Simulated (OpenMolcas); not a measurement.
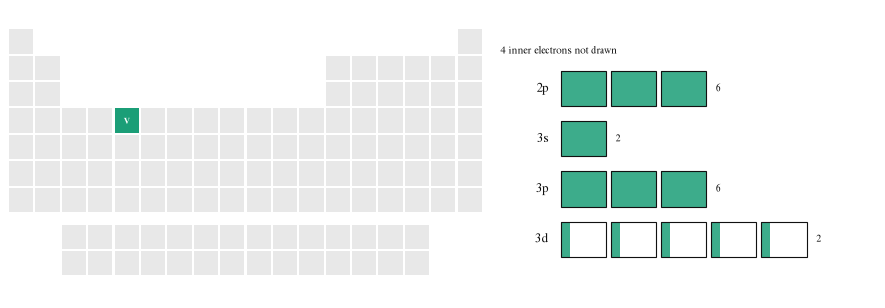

Figure 1. Left, the place of vanadium in the periodic table; right, the outer shells of the leading configuration of the lowest level: a box for each of the 2l + 1 orbitals, shaded by the share of the shell that is filled, with the electron count at the right.

V³⁺: multiconfigurational calculation

V³⁺, among 6 point charges of −2 e at 2 Å, tetragonal octahedron (D4h), axial distortion 1.02, whose field is part of the energies. Computed at this level: state-averaged CASSCF, active space 2 electrons in the shell 3d, basis ANO-RCC-VDZP, DKH2 scalar Hamiltonian, spin-orbit coupling by RASSI with atomic mean-field integrals (OpenMolcas).

**Input**
```
&GATEWAY
Coord
1

V 0.0 0.0 0.0
Basis=ANO-RCC-VDZP
Group=XYZ
NoMove
AngMom=0.0 0.0 0.0
AMFI
XField
3 Angstrom 0
2.000000 0.000000 0.000000 -2.000000
0.000000 2.000000 0.000000 -2.000000
0.000000 0.000000 2.040000 -2.000000
&SEWARD
&RASSCF
FileOrb=start.orb
Symmetry=1
Spin=3
nActEl=2 0 0
Inactive=3 6
Ras2=5 0
CIRoot=10 10 1
SDav=10
CIMx=300
Iter=120 100
PrWF=0.3
OrbListing=Nothing
MaxOrb=0
SupSym
1
10 4 5 6 7 8 11 12 13 14 15
0
>>> COPY $Project.JobIph JOB001
&RASSCF
FileOrb=start.orb
Symmetry=1
Spin=1
nActEl=2 0 0
Inactive=3 6
Ras2=5 0
CIRoot=15 15 1
SDav=15
CIMx=300
Iter=120 100
PrWF=0.3
OrbListing=Nothing
MaxOrb=0
SupSym
1
10 4 5 6 7 8 11 12 13 14 15
0
>>> COPY $Project.JobIph JOB002
&RASSI
NrOfJobIphs=2 10 15
1 2 3 4 5 6 7 8 9 10
1 2 3 4 5 6 7 8 9 10 11 12 13 14 15
IphNames
JOB001
JOB002
EJob
SpinOrbit
DIPRint=1.0
SOCoupling=1000.0
Subsets=2
Property=9
'ANGMOM' 1 'ANGMOM' 2 'ANGMOM' 3 'MLTPL  1' 1 'MLTPL  1' 2 'MLTPL  1' 3
'AMFI' 1 'AMFI' 2 'AMFI' 3
SOProperty=3
'ANGMOM' 1 'ANGMOM' 2 'ANGMOM' 3
```

The file start.orb holds starting orbitals from an earlier step. A driver script formed the levels outside the program, from RASSI's spin-orbit matrix and the active-space energies, averaged over the components of each term or state.

Hardware: 1 thread of Arm Neoverse V1, 24 GiB of memory available, shared host.

Command:
```bash
OMP_NUM_THREADS=1 MOLCAS_MEM=1689 MOLCAS_PROJECT=a pymolcas a.inp > a.log  # once for each step of the input, in one work folder
```

**The program's output (extracts)**
```
--- SEWARD ---
Basis set label: V.ANO-RCC...5S4P2D1F.

      Electronic valence basis set:
      ------------------
      Associated Effective Charge  23.000000 au
      Associated Actual Charge     23.000000 au
      Nuclear Model: Point charge

      Shell  nPrim  nBasis  Cartesian Spherical Contaminant
         s      21       5        X
         p      15       4        X
         d      10       2                 X
         f       6       1                 X
                  Relativistic Douglas-Kroll-Hess integrals:
                    - DKH order of Hamiltonian: 2
                    - DKH order of Properties : 0
                  Atomic mean-field integrals
--- RASSCF ---
Wave function specifications:
      -----------------------------

      Number of closed shell electrons          18
      Number of electrons in active shells       2
      Max number of holes in RAS1 space          0
      Max nr of electrons in RAS3 space          0
      Number of inactive orbitals                9
      Number of active orbitals                  5
      Number of secondary orbitals              20
      Spin quantum number                      1.0
      State symmetry                             1
Orbital specifications:
      -----------------------

      Symmetry species                           1   2
                                                ag  au
      Frozen orbitals                            0   0
      Inactive orbitals                          3   6
      Active orbitals                            5   0
      RAS1 orbitals                              0   0
      RAS2 orbitals                              5   0
      RAS3 orbitals                              0   0
      Secondary orbitals                         7  13
      Deleted orbitals                           0   0
      Number of basis functions                 15  19
      Number of CSFs                            10
      Number of root(s) required                10
      Iter CI   SX   CI       RASSCF       Energy    max ROT     max BLB   max BLB  Level Ln srch  Step   QN
          iter iter root      energy       change     param      element    value   shift minimum  type update
 Nr of preliminary CI iterations:   1
        1   1    6    0  -955.66353420    0.00E+00  -2.91E-01*   5  11 2 -3.27E-01*  0.00   0.00    SX    NO
        2   1    6    0  -955.80977662   -1.46E-01*  1.07E-01*   6  12 2  1.43E-01*  0.05   0.00    SX    NO
        3   1    6    0  -955.81808340   -8.31E-03* -8.29E-02    5  11 2 -4.75E-02*  0.00   0.00    SX    NO
        4   1    5    0  -955.82090098   -2.82E-03*  5.43E-02    6  12 2  3.37E-02*  0.01   0.00    SX    NO
        5   1    5    0  -955.82167090   -7.70E-04* -2.10E-02    5  11 2 -2.15E-02*  0.00   0.58    LS   YES
        6   1    4    0  -955.82252979   -8.59E-04* -3.06E-03    7  14 1  9.10E-04*  0.00   1.08    QN   YES
        7   1    4    0  -955.82253772   -7.93E-06* -2.99E-04    1  10 2  1.16E-04*  0.00   0.95    QN   YES
        8   1    3    0  -955.82253780   -8.27E-08*  6.33E-05    6  13 1 -2.59E-05   0.00   0.87    QN   YES
        9   1    3    0  -955.82253781   -3.23E-09  -2.87E-06    5  11 2 -1.17E-06   0.00   0.98    QN   YES
      Convergence after  9 iterations
       10   1    3    0  -955.82253781   -6.82E-12  -2.87E-06    6   9 2 -1.47E-07   0.00   0.98    QN   YES
      Natural orbitals and occupation numbers for root  1
      sym 1:   0.106769   0.893231   0.000000   0.893231   0.106769
      Natural orbitals and occupation numbers for root  2
      sym 1:   0.916691   0.916691   0.083309   0.083309  -0.000000
      Natural orbitals and occupation numbers for root  3
      sym 1:   0.916691   0.083309   0.916691  -0.000000   0.083309
::    RASSCF root number  1 Total energy:   -955.86169441
::    RASSCF root number  2 Total energy:   -955.86032776
::    RASSCF root number  3 Total energy:   -955.86032776
::    RASSCF root number  4 Total energy:   -955.84054721
::    RASSCF root number  5 Total energy:   -955.83970249
::    RASSCF root number  6 Total energy:   -955.83970249
::    RASSCF root number  7 Total energy:   -955.81474247
::    RASSCF root number  8 Total energy:   -955.77098964
::    RASSCF root number  9 Total energy:   -955.77098964
::    RASSCF root number 10 Total energy:   -955.76635420
--- RASSCF ---
Wave function specifications:
      -----------------------------

      Number of closed shell electrons          18
      Number of electrons in active shells       2
      Max number of holes in RAS1 space          0
      Max nr of electrons in RAS3 space          0
      Number of inactive orbitals                9
      Number of active orbitals                  5
      Number of secondary orbitals              20
      Spin quantum number                      0.0
      State symmetry                             1
Orbital specifications:
      -----------------------

      Symmetry species                           1   2
                                                ag  au
      Frozen orbitals                            0   0
      Inactive orbitals                          3   6
      Active orbitals                            5   0
      RAS1 orbitals                              0   0
      RAS2 orbitals                              5   0
      RAS3 orbitals                              0   0
      Secondary orbitals                         7  13
      Deleted orbitals                           0   0
      Number of basis functions                 15  19
      Number of CSFs                            15
      Number of root(s) required                15
      Iter CI   SX   CI       RASSCF       Energy    max ROT     max BLB   max BLB  Level Ln srch  Step   QN
          iter iter root      energy       change     param      element    value   shift minimum  type update
 Nr of preliminary CI iterations:   1
        1   1    4    0  -955.75032108    0.00E+00  -2.47E-02    7  14 1 -5.21E-03*  0.00   0.00    SX    NO
        2   1    5    0  -955.75079952   -4.78E-04*  1.44E-02    4  12 2 -1.30E-02*  0.00   0.00    SX    NO
        3   1    5    0  -955.75093667   -1.37E-04*  9.92E-03    4  12 2  8.10E-03*  0.00   0.00    SX    NO
        4   1    5    0  -955.75099145   -5.48E-05* -6.77E-03    4  12 2 -5.41E-03*  0.00   0.00    SX    NO
        5   1    5    0  -955.75101826   -2.68E-05*  2.69E-03    4  12 2  3.66E-03*  0.00   0.60    QN   YES
        6   1    4    0  -955.75103954   -2.13E-05*  9.90E-06    6  11 2  4.06E-05   0.00   1.01    QN   YES
        7   1    2    0  -955.75103954   -9.41E-10  -2.33E-06    3  10 2  1.45E-06   0.00   0.98    QN   YES
      Convergence after  7 iterations
        8   1    2    0  -955.75103954   -7.62E-12  -2.33E-06    6  11 2 -1.97E-07   0.00   0.98    QN   YES
      Natural orbitals and occupation numbers for root  1
      sym 1:   0.782312   0.217688   0.782312   0.217688   0.000000
      Natural orbitals and occupation numbers for root  2
      sym 1:   0.165581   0.834419   0.834419  -0.000000   0.165581
      Natural orbitals and occupation numbers for root  3
      sym 1:   0.834419   0.000000   0.165581   0.834419   0.165581
::    RASSCF root number  1 Total energy:   -955.79550210
::    RASSCF root number  2 Total energy:   -955.79351916
::    RASSCF root number  3 Total energy:   -955.79351916
::    RASSCF root number  4 Total energy:   -955.79181036
::    RASSCF root number  5 Total energy:   -955.78902126
::    RASSCF root number  6 Total energy:   -955.75518754
::    RASSCF root number  7 Total energy:   -955.75429072
::    RASSCF root number  8 Total energy:   -955.75429072
::    RASSCF root number  9 Total energy:   -955.74536515
::    RASSCF root number 10 Total energy:   -955.74536515
::    RASSCF root number 11 Total energy:   -955.74466568
::    RASSCF root number 12 Total energy:   -955.74004468
::    RASSCF root number 13 Total energy:   -955.73052075
::    RASSCF root number 14 Total energy:   -955.72962567
::    RASSCF root number 15 Total energy:   -955.60286497
--- RASSI ---
SPIN-FREE ENERGIES:
  (Shifted by EMIN (a.u.) =       -955.8616944130)

 SF State       Relative EMIN(au)   Rel lowest level(eV)    D:o, cm**(-1)      L_eff

     1             0.0000000000        0.0000000000              0.0000         3.0
     2             0.0013666566        0.0371886213            299.9465         3.0
     3             0.0013666566        0.0371886213            299.9465         3.0
     4             0.0211472024        0.5754446939           4641.2745         3.0
     5             0.0219919218        0.5984306772           4826.6689         3.0
     6             0.0219919218        0.5984306772           4826.6689         3.0
     7             0.0469519429        1.2776274536          10304.7604         3.0
    11             0.0661923100        1.8011845150          14527.5328         2.3
    12             0.0681752528        1.8551431359          14962.7385         2.3
    13             0.0681752528        1.8551431359          14962.7385         2.3
    14             0.0698840516        1.9016419214          15337.7765         2.7
    15             0.0726731495        1.9775371413          15949.9127         2.7
     8             0.0907047724        2.4682025962          19907.3965         1.0
     9             0.0907047724        2.4682025962          19907.3965         1.0
    10             0.0953402145        2.5943394007          20924.7584         1.1
    16             0.1065068691        2.8981995539          23375.5558         3.8
    17             0.1074036881        2.9226032409          23572.3849         3.8
    18             0.1074036881        2.9226032409          23572.3849         3.8
    19             0.1163292583        3.1654803791          25531.3211         4.0
    20             0.1163292583        3.1654803791          25531.3211         4.0
    21             0.1170287373        3.1845141714          25684.8390         3.9
    22             0.1216497305        3.3102578045          26699.0298         4.0
    23             0.1311736665        3.5694173041          28789.2921         3.5
    24             0.1320687425        3.5937735643          28985.7386         3.6
    25             0.2588294405        7.0431078760          56806.4960         0.6
     Dipole printing threshold changed to   1.00000000E+00
Eigenvalues of complex Hamiltonian:
   -----------------------------------
  (Shifted by EMIN (a.u.) =       -955.8616944130)

 SO State       Relative EMIN(au)   Rel lowest level(eV)    D:o, cm**(-1)     J-value

     1            -0.0005699847        0.0000000000              0.0000         2.6
     2            -0.0003745781        0.0053172825             42.8868         2.6
     3            -0.0003745781        0.0053172825             42.8868         2.6
     4             0.0005617314        0.0307955634            248.3830         2.0
     5             0.0006558027        0.0333553728            269.0292         2.2
     6             0.0016370542        0.0600565868            484.3890         2.8
     7             0.0016370542        0.0600565868            484.3890         2.8
     8             0.0019710662        0.0691455164            557.6962         2.3
     9             0.0024461350        0.0820727959            661.9617         2.9
    10             0.0210460127        0.5882012532           4744.1631         2.5
    11             0.0210626181        0.5886531096           4747.8075         2.5
    12             0.0210626181        0.5886531096           4747.8075         2.5
    13             0.0216307373        0.6041124206           4872.4953         2.5
    14             0.0219173741        0.6119122035           4935.4048         2.8
    15             0.0220513235        0.6155571528           4964.8033         2.8
    16             0.0220513235        0.6155571528           4964.8033         2.8
    17             0.0223247944        0.6229986765           5024.8232         2.4
    18             0.0223856534        0.6246547332           5038.1802         2.5
    19             0.0470078885        1.2946598832          10442.1362         2.6
    20             0.0470078885        1.2946598832          10442.1362         2.6
    21             0.0470082923        1.2946708705          10442.2248         2.8
    22             0.0661872821        1.8165577706          14651.5265         1.5
    23             0.0681613485        1.8702748550          15084.7840         2.0
    24             0.0681613485        1.8702748550          15084.7840         2.0
    25             0.0698228841        1.9154875409          15449.4489         2.0
    26             0.0726076028        1.9912635966          16060.6240         2.3
    27             0.0901406379        2.4683617873          19908.6804         0.8
    28             0.0902342800        2.4709099169          19929.2325         1.0
    29             0.0906816151        2.4830825260          20027.4112         1.2
    30             0.0906816151        2.4830825260          20027.4112         1.2
    31             0.0912199544        2.4977314848          20145.5630         1.0
    32             0.0912440394        2.4983868713          20150.8491         1.0
    33             0.0954131444        2.6118339983          21065.8619         1.5
    34             0.0954131444        2.6118339983          21065.8619         1.5
    35             0.0954685902        2.6133427537          21078.0308         1.8
    36             0.1065370909        2.9145320027          23507.2859         3.3
    37             0.1074314992        2.9388700930          23703.5859         3.0
    38             0.1074314992        2.9388700930          23703.5859         3.0
    39             0.1163389963        3.1812554368          25658.5555         3.6
    40             0.1163389963        3.1812554368          25658.5555         3.6
    41             0.1170441757        3.2004443447          25813.3245         3.4
Weights of the five most important spin-orbit-free states for each spin-orbit state.

 SO State  Total energy (au)           Spin-free states, spin, and weights
 -------------------------------------------------------------------------------------------------------
    1        -0.000570       1 1.0  0.8368    2 1.0  0.0791    3 1.0  0.0791    6 1.0  0.0024    5 1.0  0.0024
    2        -0.000375       1 1.0  0.8363    3 1.0  0.0920    2 1.0  0.0697    6 1.0  0.0010    5 1.0  0.0004
    3        -0.000375       1 1.0  0.8363    2 1.0  0.0920    3 1.0  0.0697    5 1.0  0.0010    6 1.0  0.0004
    4         0.000562       2 1.0  0.4968    3 1.0  0.4968    4 1.0  0.0042    6 1.0  0.0010    5 1.0  0.0010
    5         0.000656       2 1.0  0.4988    3 1.0  0.4988    5 1.0  0.0011    6 1.0  0.0011   11 0.0  0.0001
    6         0.001637       3 1.0  0.8358    1 1.0  0.1618    4 1.0  0.0020    6 1.0  0.0003    2 1.0  0.0000
    7         0.001637       2 1.0  0.8358    1 1.0  0.1618    4 1.0  0.0020    5 1.0  0.0003    3 1.0  0.0000
    8         0.001971       3 1.0  0.4989    2 1.0  0.4989    5 1.0  0.0011    6 1.0  0.0011   22 0.0  0.0000
    9         0.002446       3 1.0  0.4199    2 1.0  0.4199    1 1.0  0.1598    5 1.0  0.0002    6 1.0  0.0002
   10         0.021046       4 1.0  0.7919    5 1.0  0.1033    6 1.0  0.1033    2 1.0  0.0007    3 1.0  0.0007
   11         0.021063       4 1.0  0.9194    6 1.0  0.0379    5 1.0  0.0377    7 1.0  0.0022    3 1.0  0.0011
   12         0.021063       4 1.0  0.9194    5 1.0  0.0379    6 1.0  0.0377    7 1.0  0.0022    2 1.0  0.0011
```

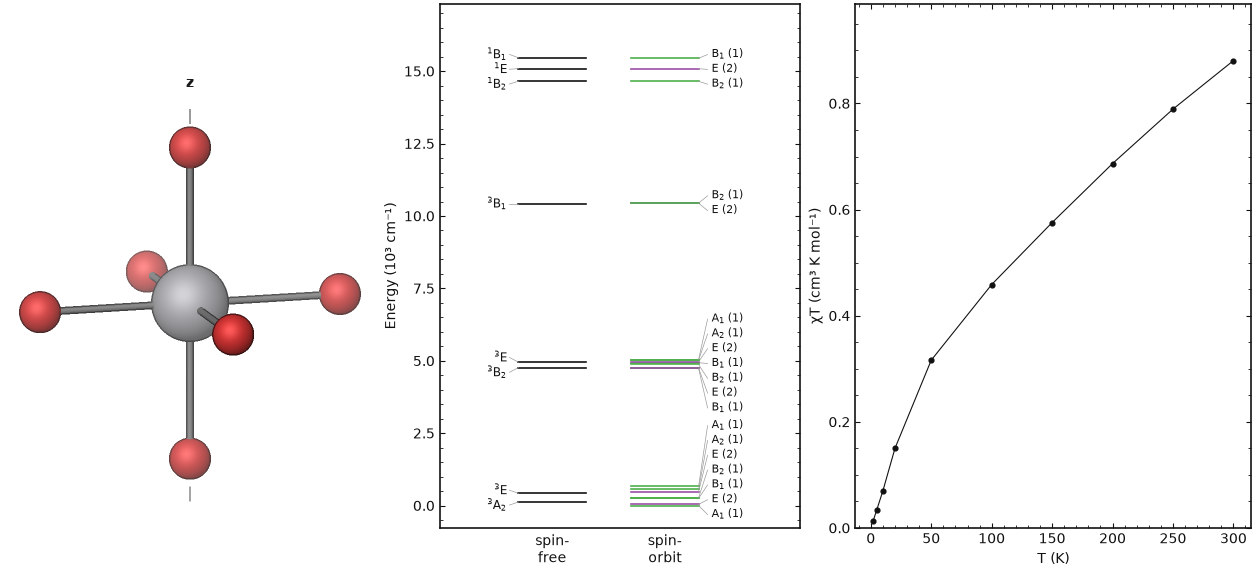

Figure 2. V³⁺ (3d²) among 6 point charges of −2 e at 2 Å, arranged as: tetragonal octahedron (D4h), axial distortion 1.02, with its levels and susceptibility. Labels give the representation in O, Td, D4 or D3 as the site allows (double group for half-integer spin) where it could be assigned and, in brackets, the degeneracy; spin-free states, where drawn, share the zero of the spin-orbit levels. Powder susceptibility by Van Vleck's formula. The ground level is A₁, non-degenerate, 100 % from states of spin multiplicity 3. The next level lies at 43 cm⁻¹ (E). The lowest spin-free state is ³A₂, from the free-ion F term; of the same spin there follow at 300 cm⁻¹ (³E), 4,640 cm⁻¹ (³B₂) and 4,830 cm⁻¹ (³E) above it. χT is 0.0138 cm³ K mol⁻¹ at 2 K and 0.881 at 300 K, an effective moment of 2.65 μB.

**Results in brief**

| quantity | value |
| --- | --- |
| outcome | converged |
| energy of the lowest spin-free term | −955.86169 hartree |
| energy of the lowest spin-orbit level | −955.86226 hartree |
| largest spread among components of a term | 0.0 cm⁻¹ |
| wall time | 5.2 s |

**Remarks**

Without dynamic correlation the splittings between terms come out too large, often by 20 to 50 %. Limits: point charges lack covalency, field too small at true ligand charges.
